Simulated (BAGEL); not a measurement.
# CHCl2F (dichlorofluoromethane) at B3LYP/def2-SVPD (density fitting with qzvpp-jkfit)

Aim: the energy change on altering one bond length of CHCl2F (dichlorofluoromethane) at B3LYP/def2-SVPD (density fitting with qzvpp-jkfit), from 2 runs. 

The results are computed with BAGEL 1.2.2.

21 further runs of the same task are left out: 21 set aside as unsound or not needed.

**Experimental background.**

From NIST CCCBDB, for the gas: dipole moment 1.29 D.

The runs below are set against these values where they give the same quantity.

## 1. The structure to begin with

CHCl2F: 5 atoms, total charge 0, spin state singlet. SMILES: `FC(Cl)Cl`. Geometry: relaxed at PBE0-D4/def2-TZVP.

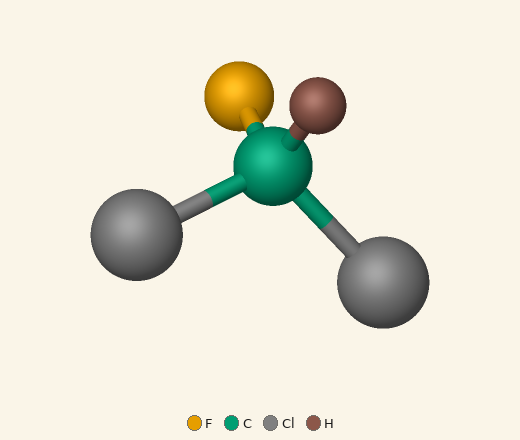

Viewed from a chosen angle; fluorine amber, carbon teal, chlorine grey, hydrogen brown.

## 2. A single-point energy at B3LYP/def2-SVPD (density fitting with qzvpp-jkfit)

File input.json:

```json
{ "bagel": [

{
  "title": "molecule",
  "basis": "def2-svpd.json",
  "df_basis": "qzvpp-jkfit",
  "angstrom": true,
  "geometry": [
    { "atom": "F", "xyz": [   -0.590600,    0.132500,    1.230400 ] },
    { "atom": "C", "xyz": [    0.006400,    0.099400,    0.030700 ] },
    { "atom": "Cl", "xyz": [    1.459900,   -0.886800,    0.126900 ] },
    { "atom": "Cl", "xyz": [   -1.120400,   -0.525200,   -1.167100 ] },
    { "atom": "H", "xyz": [    0.294600,    1.106400,   -0.262500 ] }
  ]
},
{
  "title": "ks",
  "xc_func": "b3lyp"
},
{
  "title": "print",
  "file": "orbitals.molden",
  "orbitals": true
}

]}
```

The basis set def2-SVPD is read from a file made from the Basis Set Exchange's data (not shown).

Launch:

```console
$ BAGEL_NUM_THREADS=1 BAGEL input.json > input.out
```

The log of the run:

```text
* using 1 threads per process

  ===============================================================
  ===============================================================

  *** Geometry ***

  { "atom" : "F", "xyz" : [     -1.116072,      0.250389,      2.325119 ] },
  { "atom" : "C", "xyz" : [      0.012094,      0.187839,      0.058015 ] },
  { "atom" : "Cl", "xyz" : [      2.758811,     -1.675809,      0.239806 ] },
  { "atom" : "Cl", "xyz" : [     -2.117249,     -0.992484,     -2.205499 ] },
  { "atom" : "H", "xyz" : [      0.556713,      2.090793,     -0.496053 ] },

  Number of auxiliary basis functions:      426

  Since a DF basis is specified, we compute 2- and 3-index integrals:
    o Being stored without compression. Storage requirement is 0.038 GB

  Number of basis functions:      105
  Number of electrons      :       50

    * METHOD: MOLECULE                             0.19

  *** Kohn-Sham DFT ***

    * Removing 8759 points whose weight is below 1.00e-10
    * Grid points: 65771

  === Nuclear Repulsion ===
   211.9542605243

       - DIIS with orbital gradients will be used.

  === KS iteration (b3lyp / def2-svpd.json) ===
      0      -1036.92318400          0.09703413           0.30
      1      -1028.19966464          0.15303311           0.29
      2      -1030.86440280          0.14785393           0.29
      3      -1053.51224123          0.07617352           0.29
      4      -1056.51419509          0.06386413           0.29
      5      -1058.51853962          0.01114893           0.29
      6      -1058.55360883          0.00840700           0.29
      7      -1058.58966410          0.00203096           0.29
      8      -1058.59063518          0.00163424           0.29
      9      -1058.59177870          0.00039054           0.29
     10      -1058.59187733          0.00005516           0.29
     11      -1058.59187911          0.00001637           0.29
     12      -1058.59187926          0.00000513           0.29
     13      -1058.59187928          0.00000276           0.29
     14      -1058.59187928          0.00000125           0.29
     15      -1058.59187928          0.00000025           0.30
     16      -1058.59187928          0.00000013           0.29
     17      -1058.59187928          0.00000003           0.29
     18      -1058.59187928          0.00000000           0.29
    * SCF iteration converged.

    * Permanent dipole moment:
           (   -0.163231,    -0.424089,     0.206907) a.u.

    * METHOD: KS                                   5.78

    * METHOD: PRINT                                0.03

  ===============================================================
```

Run time: 6.3 s. Hardware: 1 thread of Arm Neoverse V1, shared host; peak memory 0.35 GiB.

## 3. The distorted shape

File calc.json:

```json
{ "bagel": [

{
  "title": "molecule",
  "basis": "def2-svpd.json",
  "df_basis": "qzvpp-jkfit",
  "angstrom": "true",
  "geometry": [
    { "atom": "F", "xyz": [   -0.889116,    0.149051,    1.830283 ] },
    { "atom": "C", "xyz": [    0.006400,    0.099400,    0.030700 ] },
    { "atom": "Cl", "xyz": [    1.459900,   -0.886800,    0.126900 ] },
    { "atom": "Cl", "xyz": [   -1.120400,   -0.525200,   -1.167100 ] },
    { "atom": "H", "xyz": [    0.294600,    1.106400,   -0.262500 ] }
  ]
},
{
  "title": "ks",
  "xc_func": "b3lyp"
},
{
  "title": "print",
  "file": "orbitals.molden",
  "orbitals": "true"
}

]}
```

The basis set def2-SVPD is read from a file made from the Basis Set Exchange's data (not shown).

Launch:

```console
$ BAGEL_NUM_THREADS=1 BAGEL calc.json > calc.out
```

The log of the run:

```text
* using 1 threads per process

  ===============================================================
  ===============================================================

  *** Geometry ***

  { "atom" : "F", "xyz" : [     -1.680186,      0.281666,      3.458734 ] },
  { "atom" : "C", "xyz" : [      0.012094,      0.187839,      0.058015 ] },
  { "atom" : "Cl", "xyz" : [      2.758811,     -1.675809,      0.239806 ] },
  { "atom" : "Cl", "xyz" : [     -2.117249,     -0.992484,     -2.205499 ] },
  { "atom" : "H", "xyz" : [      0.556713,      2.090793,     -0.496053 ] },

  Number of auxiliary basis functions:      426

  Since a DF basis is specified, we compute 2- and 3-index integrals:
    o Being stored without compression. Storage requirement is 0.038 GB

  Number of basis functions:      105
  Number of electrons      :       50

    * METHOD: MOLECULE                             0.19

  *** Kohn-Sham DFT ***

    * Removing 7976 points whose weight is below 1.00e-10
    * Grid points: 66554

  === Nuclear Repulsion ===
   193.1490955546

       - DIIS with orbital gradients will be used.

  === KS iteration (b3lyp / def2-svpd.json) ===
      0      -1033.31419862          0.09321985           0.31
      1       -998.12431511          0.17140920           0.29
      2      -1017.12524041          0.11145451           0.30
      3      -1038.94089909          0.14896998           0.30
      4      -1055.36067695          0.06328086           0.30
      5      -1052.83392391          0.07935289           0.30
      6      -1056.63772901          0.05167936           0.30
      7      -1056.81180801          0.04879560           0.30
      8      -1045.77200786          0.08336832           0.30
      9      -1057.69735450          0.03165145           0.30
     10      -1058.31565787          0.01465221           0.31
     11      -1058.44642010          0.00959155           0.30
     12      -1058.44952407          0.00881830           0.30
     13      -1058.47255265          0.00673276           0.30
     14      -1058.50085816          0.00090962           0.30
     15      -1058.50137609          0.00048836           0.30
     16      -1058.50154830          0.00011666           0.29
     17      -1058.50155487          0.00006984           0.29
     18      -1058.50155782          0.00002792           0.29
     19      -1058.50155771          0.00003264           0.29
     20      -1058.50155836          0.00000265           0.29
     21      -1058.50155836          0.00000098           0.31
     22      -1058.50155836          0.00000024           0.31
     23      -1058.50155836          0.00000012           0.31
     24      -1058.50155836          0.00000005           0.31
     25      -1058.50155836          0.00000002           0.31
     26      -1058.50155836          0.00000003           0.31
     27      -1058.50155836          0.00000000           0.31
    * SCF iteration converged.

    * Permanent dipole moment:
           (   -0.695957,    -0.113854,     1.355884) a.u.

    * METHOD: KS                                   8.77

    * METHOD: PRINT                                0.03

  ===============================================================
```

It took 9.3 s on 1 thread of Arm Neoverse V1, shared host; peak memory 0.35 GiB.

## 4. Results

At B3LYP/def2-SVPD (density fitting with qzvpp-jkfit):

```
                                                         quantity           value
                                        first shape: total energy  -1058.59188 Eh
                                       first shape: dipole moment          1.27 D
                                         first shape: HOMO energy        -9.00 eV
                                         first shape: LUMO energy        -0.81 eV
                                       first shape: HOMO–LUMO gap         8.19 eV
                                    distorted shape: total energy  -1058.50156 Eh
                                   distorted shape: dipole moment          3.88 D
                                     distorted shape: HOMO energy        -9.52 eV
                                     distorted shape: LUMO energy        -4.21 eV
                                   distorted shape: HOMO–LUMO gap         5.31 eV
energy change with the F1–C2 bond stretched from 1.340 to 2.011 Å        2.458 eV
```

What this shows: With the F1–C2 bond stretched from 1.340 to 2.011 Å the energy rises by 2.46 eV (237 kJ/mol). The first shape isn't relaxed at this level, so the change isn't measured from a minimum. The measured dipole moment is 1.29 D (NIST CCCBDB); the computed value is 0.02 D (1.6 %) too low.
